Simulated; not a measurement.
# Charge state −2 of Ir_Mo in Na2MoO4 (Fd-3m), part 2 of 2

How does the lattice of Na2MoO4 (Fd-3m) respond to Ir_Mo at charge −2, and which states lie at the filling edge? The model is a cell of 56 host atoms with 1 Mo taken out and 1 Ir put in.

Plane-wave PAW DFT, PBEsol; relaxation and single points of a defect supercell at fixed charge in a uniform background.

So far: Set-up; Relaxation, PBEsol.

### Step 2. Relaxation, PBEsol (continued)

Level of this step: plane-wave PAW DFT, PBEsol; relaxation of all atoms of a defect supercell at fixed charge in a uniform background.

The steps of the relaxation:

```
step  energy less that of the first step (eV)  largest force component (eV/Å)
   1                                   0.0000                          3.3611
   2                                  -1.3343                          0.7686
   3                                  -1.4862                          0.4216
   4                                  -1.5120                          0.3327
   5                                  -1.5459                          0.2964
   6                                  -1.5681                          0.5174
   7                                  -1.5754                          0.4057
   8                                  -1.6299                          0.2962
   9                                  -1.6222                          0.2332
  10                                  -1.6433                          0.0850
  11                                  -1.6482                          0.0719
  12                                  -1.6483                          0.0735
  13                                  -1.6491                          0.0303
  14                                  -1.6494                          0.0084
  15                                  -1.6494                          0.0084
```

Relaxation step 9 was tried and not accepted.

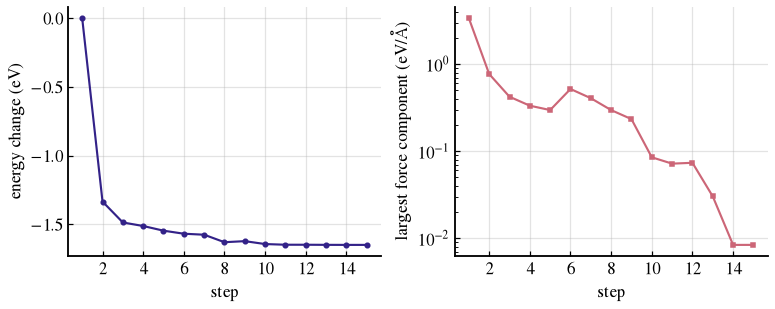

Energy and largest force along the relaxation.

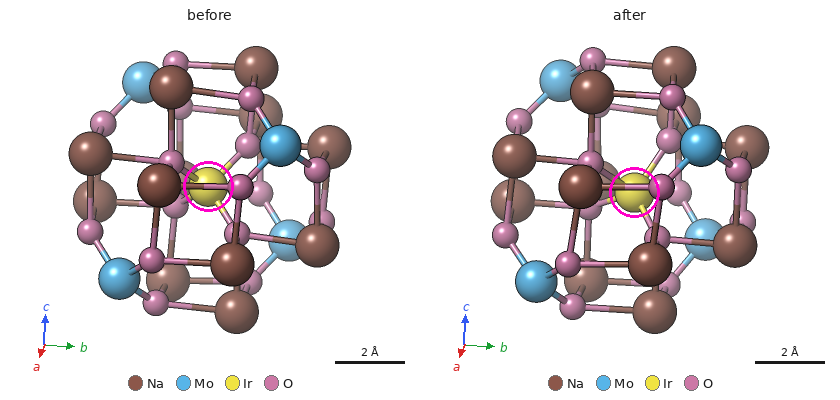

Before and after: the atoms that start within 5 Å of the centre. Ir20, which moves most, is ringed if it is among them.

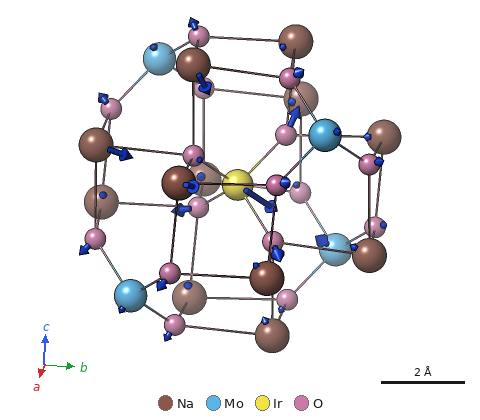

Displacements in the relaxation from the typed sites near the centre, exaggerated, the mean shift taken out; the longest in the cell stands for 0.38 Å.

The atoms that moved most (Å, from the sites as typed, ahead of the random displacement, the mean shift of all atoms taken out):

```
atom      dx      dy      dz  length
Ir20  -0.218   0.218  -0.218   0.377
Na11  -0.175   0.079  -0.079   0.207
 Na7  -0.078   0.079  -0.175   0.207
 Na3  -0.079   0.174  -0.079   0.207
 O49  -0.056  -0.147  -0.056   0.167
 O36   0.147   0.057  -0.056   0.167
 O30  -0.057   0.056   0.146   0.167
Mo22   0.085  -0.085   0.085   0.146
```

The largest force component ends at 0.0084 eV/Å, within the tolerance of 0.01 eV/Å. The energy fell by 1.65 eV, counted from the randomly displaced start.

Neighbours of Ir20 at the end:

```
atom  distance (Å)
 O49         1.849
 O36         1.849
 O30         1.849
 O39         2.119
Mo22         3.411
 O42         3.428
 O26         3.428
 O54         3.428
```

### Step 3. Single point

This run also reports how far each state near the gap is spread, and the spin density at the nuclei.

Input file qm2_M1.point/input.yaml:

```yaml
crystal:
  checkpoint: "../qm2_M1.relax_smeared.run"
  host: checkpoint
total_charge: -2
basis:
  ecutwfc: 420
  xc_grid: 2
hamiltonian:
  xc: pbesol
kpoints:
  mp_grid: { grid: [1, 1, 1] }
magnetization:
  spin_polarized: true
  initial_magnetization: 1
  spin_locking: { lock_magnetization: hard }
scf:
  occupations: { method: fermi_dirac, width: 0.01 }
  max_iter: 80
output:
  forces: true
  eigenvalues: true
  charged_corrections:
    epsilon: 2.94
    static_epsilon: 6.43
    defect_position: [0.5, 0.5, 0.5]
  eigenstates: { localisation: true }
  populations: true
  efg: {}
  band_densities: [{ bands: [v1, v1] }, { bands: [c1, c1] }]
  write_density: true
  write_potential: true
  volumetric_format: npy
checkpoint:
  read: "../qm2_M1.relax_smeared.run"
  write: "../qm2_M1.point.run"
  compress: false
  write_wavefunctions: false
  write_every: 100000
```

Command:

```sh
$ dft run input.yaml --threads 4 --pin off --max-ram 7536MiB --backend cpu --events-out ev --progress --plain --runs-dir out
```

Numbers of over 12 decimals in the logs are rounded to 6 here.

Output:

```text
[...]
crystal.checkpoint: the structure is that of <dir>, a `relax` run, at its step 15: its result, under pbesol at a charge of -2 e; 56 atoms read, 0 with a starting moment; crystal.structure_sha256 for this input is
Mo, Ir: output.efg is read without spin–orbit coupling, which moves field gradients at and beside such atoms by some per cent and up to a factor of two; PAW files take it under magnetization.noncollinear and magnetization.spin_orbit
[...]
Crystal: 56 atoms, lattice volume = 750.032 Å³
Basis set: ecut = 420 eV, 14771 PW (Γ), exchange–correlation on 128×128×128 points (8 copies of the dense FFT grid, shifted against one another)
Bands: 283, of which v1, the nominal top of the filled ones, is band 227 counted from 1 (226 counted from 0)
Symmetry: 1 space group operations
[...]
k-points: 1
[...]
Starting moments: Σ|m| = 1 μB on 56 of 56 sites; this step starts from the density that it was given
[...]
SCF iter   1: F=—  HF=-87653.299995 eV  |F-HF|=—  |Δ(HF+E_count)|=         —  Δρ=3.64e-7 (↑3.64e-7 ↓3.56e-7)  dr2=7.54e-9  dr2_m=1.74e-11  M=1.000 μB ∫|m|=1.100 μB  β_m=0.30  ethr=5.27e-12  ⟨swp⟩=3.0  Hψ=1379  notcnv=0
[...]
spin=Collinear: Resta preconditioning applied to the charge; magnetization (m = ρ↑ − ρ↓) channel mixes plain (no charge-response kernel on spin).
SCF iter   2: F=-87653.299995 eV  HF=-87653.299995 eV  |F-HF|=1.89e-10  |Δ(HF+E_count)|=   1.12e-9  Δρ=1.13e-7 (↑1.12e-7 ↓1.13e-7)  dr2=3.80e-10  dr2_m=2.98e-12  M=1.000 μB ∫|m|=1.100 μB  ethr=1.67e-12  ⟨swp⟩=6.0  Hψ=2345  notcnv=0
SCF 1 converged in 2 iterations: F = -87653.299995 eV  dr2 = 3.80e-10
[...]
SCF converged after 2 iterations
Magnetization: 1.0000 μB (227.0000 up, 226.0000 down)
Absolute magnetization: 1.1055 μB (∫|ρ↑−ρ↓|, with the PAW one-centre terms)
[...]
Per-site moments (μB) at R_I (Å): [(0.000350703, 0.973464), (1.0495969256507495e-5, 0.937740), (0.00309091, 0.918935), [... 53 left out ...]
Free energy (F): -87653.299995 eV
[...]
Internal energy: -87653.299995 eV  (E = F + TS)
E sigma→0 (E₀):  -87653.299995 eV
Fermi energy:    8.283458 (↑ 8.285874, ↓ 8.235433) eV
[...]
--- Forces (eV/Å), atoms counted from 1 ---
  atom   1  Na    -0.00030450     0.00143623    -0.00078480
  atom   2  Na    -0.00026786    -0.00133509     0.00056854
  atom   3  Na     0.00106199     0.00103459     0.00078283
  atom   4  Na    -0.00004905    -0.00092297     0.00061513
  [... 2 atoms left out ...]
  atom   7  Na    -0.00020108    -0.00015280    -0.00090854
  atom   8  Na     0.00097313    -0.00041929     0.00117535
  [... 2 atoms left out ...]
  atom  11  Na    -0.00077437    -0.00038369     0.00077548
  [... 8 atoms left out ...]
  atom  20  Ir     0.00055169    -0.00133334     0.00232581
  [... 9 atoms left out ...]
  atom  30  O     -0.00026486     0.00229178     0.00434596
  [... 5 atoms left out ...]
  atom  36  O      0.00413931     0.00093255    -0.00234005
  [... 2 atoms left out ...]
  atom  39  O     -0.00497408     0.00487968    -0.00469338
  [... 9 atoms left out ...]
  atom  49  O     -0.00221205    -0.00429577    -0.00194309
  [... 7 atoms left out ...]
  max |Σ_I F_I| component: 1.45e-5 eV/Å
--- PAW observables at the nuclei: V_zz in 10²¹ V/m², potentials from the cell's mean, atoms counted from 1 ---
  [... 4 lines on atoms farther from the defect left out ...]
  atom   3  Na V_zz =    +1.429215   η = 0.9806   by run symmetry: allowed
            electrostatic potential = -979.156528 V   contact ρ = 5876.479177 e/Å³   contact ρ_s (e/Å³): all electrons +0.171590, valence +0.168853
  atom   4  Na V_zz =    +1.061236   η = 0.7147   by run symmetry: allowed
[...]
atom   7  Na V_zz =    +1.427440   η = 0.9803   by run symmetry: allowed
[...]
atom   8  Na V_zz =    +1.061485   η = 0.7158   by run symmetry: allowed
[...]
atom  11  Na V_zz =    +1.428660   η = 0.9805   by run symmetry: allowed
[...]
atom  20  Ir V_zz =   -65.510078   η = 0.0004   by run symmetry: allowed
[...]
atom  30  O  V_zz =   -11.960723   η = 0.7715   by run symmetry: allowed
[...]
atom  36  O  V_zz =   -11.964414   η = 0.7711   by run symmetry: allowed
[...]
atom  39  O  V_zz =   +12.466727   η = 0.0005   by run symmetry: allowed
[...]
atom  49  O  V_zz =   -11.966608   η = 0.7712   by run symmetry: allowed
[...]
--- Charged-cell corrections in eV (Makov–Payne, q = -2.000 e, ε = 2.940 of the electrons, 6.430 with the ions) ---
[...]
E_corr1          = +3.059000  (monopole, q²α_M/2εL)
  F Makov-Payne    = n/a  (the rows are of the electrons' constant alone; dft place-levels tells what screens the charge)
[...]
--- Band table (eV) ---
[...]
--- Löwdin populations: 56 sites ---
  site symbol       q [e]    m [muB]
     0     Na      8.2662     0.0005
     1     Na      8.2754     0.0004
     2     Na      8.2871     0.0077
     3     Na      8.2754     0.0005
  [... 2 atoms left out ...]
     6     Na      8.2870     0.0077
     7     Na      8.2754     0.0004
  [... 2 atoms left out ...]
    10     Na      8.2871     0.0077
  [... 8 atoms left out ...]
    19     Ir     15.6504     0.3826
  [... 9 atoms left out ...]
    29      O      6.8766     0.0217
  [... 5 atoms left out ...]
    35      O      6.8766     0.0216
  [... 2 atoms left out ...]
    38      O      7.0313     0.2974
  [... 9 atoms left out ...]
    48      O      6.8765     0.0215
  [... 7 atoms left out ...]
  spilling = 0.004946 (of n_electrons = 453.000000)
--- Band densities, each state counted as filled ---
  window                                       electrons  max residual (eV)  cut levels
  bands: [v1, v1]                    1.000000 + 1.000000             1.1e-5           1
  bands: [c1, c1]                    1.000000 + 1.000000             1.2e-5           2
```

Run time: 13 s. Hardware: 4 threads of Arm Neoverse V2, shared host; peak memory 1.4 GiB; 46 s of CPU time.

From eigenstates.tsv, first k-point; energies on the run's zero. The participation number counts the atoms that a state is spread over, of 56; bands count from 0.

```
spin  band  energy (eV)  occupation  participation  largest share on  share
down   220        4.683        1.00            3.9               O30   0.29
down   221        4.713        1.00            6.2               O30   0.22
down   222        6.349        1.00            2.1               O39   0.67
down   223        6.350        1.00            2.1               O39   0.67
down   224        7.998        1.00            3.5              Ir20   0.48
down   225        7.998        1.00            3.5              Ir20   0.48
down   226        8.473        0.00           13.0              Mo18   0.20
down   227        8.473        0.00           13.0              Mo19   0.20
down   228        8.537        0.00            9.3              Mo17   0.18
down   229        8.565        0.00            9.9              Mo21   0.17
down   230        8.585        0.00           10.0              Mo22   0.22
  up   221        4.671        1.00            3.9               O36   0.29
  up   222        6.183        1.00            2.1               O39   0.68
  up   223        6.183        1.00            2.1               O39   0.68
  up   224        7.853        1.00            3.5              Ir20   0.48
  up   225        7.853        1.00            3.5              Ir20   0.48
  up   226        8.111        1.00            5.3              Ir20   0.36
  up   227        8.468        0.00           13.1              Mo18   0.18
  up   228        8.468        0.00           13.1              Mo19   0.19
  up   229        8.539        0.00            9.9              Mo17   0.17
  up   230        8.574        0.00           10.3              Mo22   0.21
  up   231        8.574        0.00           10.3              Mo22   0.21
```

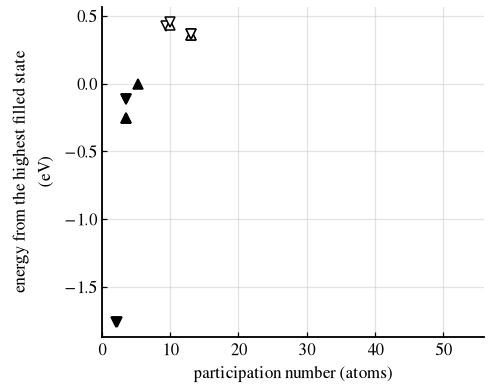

States next to the filling edge at the first k-point: energy against spread. Filled marks are occupied, open marks empty; triangles up and down are the spins.

Under PBEsol at the zone centre alone, the highest filled state is spin up, spread over 5 of 56 atoms, and the lowest empty one, 0.36 eV above it, is spin up, spread over 13 of 56 atoms.

Valence electrons by atom (Löwdin), nearest atoms first, with the excess over far atoms of the same element, which can also hold differences between inequivalent host sites (the log counts sites from 0):

```
atom  distance from the centre (Å)  electrons  excess
Ir20                          0.38     15.650       -
 O39                          1.74      7.031   0.321
 O36                          1.92      6.877   0.166
 O30                          1.93      6.877   0.166
 O49                          1.93      6.877   0.166
Na11                          3.56      8.287   0.019
 Na7                          3.56      8.287   0.019
 Na3                          3.56      8.287   0.019
```

The largest moments in the atoms' spheres: O39 0.23, Ir20 0.19, O30 0.02, O36 0.02, O49 0.02, Mo22 0.02 μB.

Contact couplings A = (2/3) μ0 ge μB gN μN ρs / (2S h), for each element's most abundant magnetic isotope:

```
atom  isotope  distance from the centre (Å)  contact spin density (e/Å³)  A (MHz)
Ir20    193Ir                          0.38                         11.5    148.2
 O39      17O                          1.74                         1.16   -104.4
 Na7     23Na                          3.56                        0.172     30.1
Na11     23Na                          3.56                        0.172     30.1
 Na3     23Na                          3.56                        0.172     30.1
 O46      17O                          5.59                        0.247    -22.2
Mo22     95Mo                          3.79                        0.471    -20.4
 O31      17O                          5.07                       0.0995     -8.9
 O35      17O                          5.07                       0.0994     -8.9
 O51      17O                          5.07                       0.0994     -8.9
```

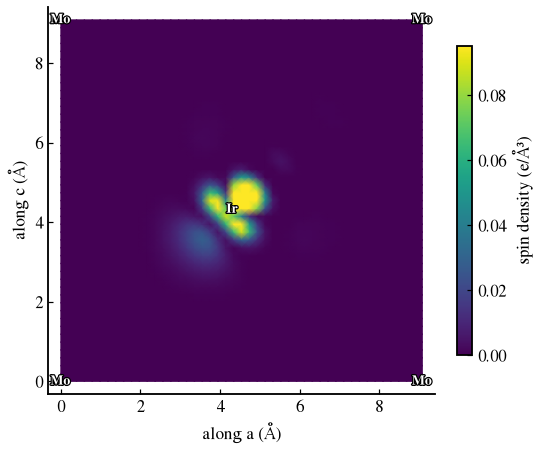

Spin density in the ac plane at fractional y = 0.500, through the centre, with atoms of Mo and Ir within 0.45 Å of it.

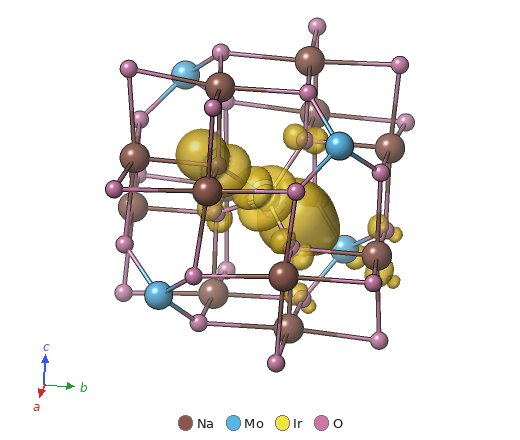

Surface of spin density = 0.018 e/Å³, which holds about 70 % of the integral of its size. Atoms within 5.5 Å of the centre are drawn.

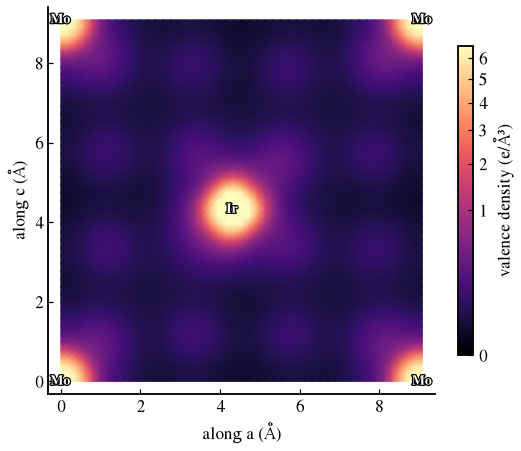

Valence density in the ac plane at fractional y = 0.500, through the centre, with atoms of Mo and Ir within 0.45 Å of it. It is the smooth field of the valence electrons, not physical close to the nuclei. The colour scale is stretched toward low values.

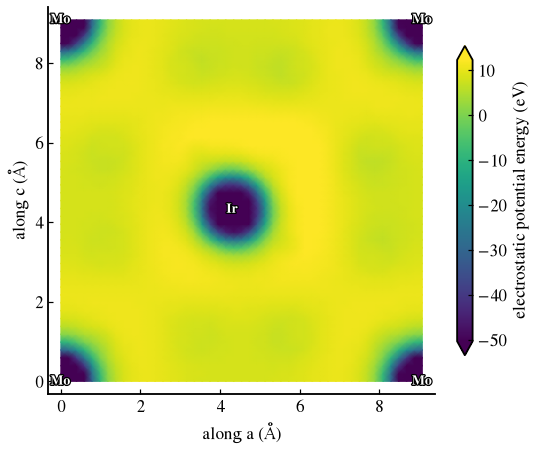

Electrostatic potential energy in the ac plane at fractional y = 0.500, through the centre, with atoms of Mo and Ir within 0.45 Å of it. With pseudopotentials it is smooth inside the atoms' cores, unlike the true potential.

From the caveats of place-levels on the PBEsol run of this state at the zone centre alone, each cut to its opening words:

- charge −2 (1 μB): it parts from the run that its charge is read beside by 2 carriers, of which the mean alone is read, by its potential at epsilon 2.94, taken for that of held [...]
- charge −2 (1 μB): its only k-point is the zone centre, where a defect's energies can be off by tenths of an eV or more
- charge −2 (1 μB): its alignment with the host at atomic sites is doubtful: the mean over the far sites moves by -0.1649 eV from their farther parts to their nearer, more than [...]
- charge −2 (1 μB): its displacements don't fall off away from the defect: farther atoms stand 0.076 Å off the host's places
- charge −2 (1 μB): flagged: stability check not made

### Step 4. Results

| Quantity | Value |
| --- | --- |
| charge | −2 |
| total moment | 1.00 μB, locked in the input |
| energy gained in the first finished relaxation of this state as set up | 1.65 eV, from the randomly displaced start |
| largest displacement from the ideal sites | 0.38 Å |
| neighbours of Ir20 | O 1.85, O 1.85, O 1.85, O 2.12, Mo 3.41, O 3.43, O 3.43, O 3.43 Å |
| move of Ir20 off its site | 0.38 Å |
| highest filled state at the first k-point | spin up, spread over 5 of 56 atoms |
| lowest empty state at the first k-point | 0.36 eV above it, spin up, spread over 13 of 56 atoms |
| largest contact hyperfine coupling | 148 MHz (193Ir, Ir20) |

What this shows: At charge −2 the cell relaxes by 1.65 eV from its start (a figure that depends in part on that start) in its first finished relaxation; after the last one (PBEsol) atoms stand up to 0.38 Å from the ideal sites; at the first k-point the highest filled state is spread over 5 of 56 atoms and the lowest empty one lies 0.36 eV above it. place-levels (PBEsol) holds charge −2 at 1 μB. The energy fell by 1.649 eV from the randomly displaced start; against the sites as typed, Ir20 ends farthest off, by 0.38 Å, once the mean shift is taken out. Against a neutral run at the same places, place-levels reads the difference in charge as narrow (1.35 Å where it is widest against the cell, wide from 1.57 Å); the carrier so read can be that of either run. Limits: sampling at the zone centre alone can move energies of charged and open-shell states by tenths of an eV or more in cells of this size; PBEsol makes the gap too small and tends to spread out bound carriers; spin–orbit coupling, which can matter with heavy atoms, is left out.

[Logs are printed without paths, hosts, clocks, repeated set-up lines and the standing remarks that a program may print on its own settings, such as how far it seeks lower states.]

[Hosts, paths, dates, database ids (printed as entryN), source tags and the programs' standing remarks are cut or masked in the printed files.]

[A defect's name tells the site on which it was built; relaxed atoms can leave that site.]

[For some hosts the program warned that the k-mesh of the response run may be too coarse for force constants and the static dielectric constant; such warnings are not shown here.]
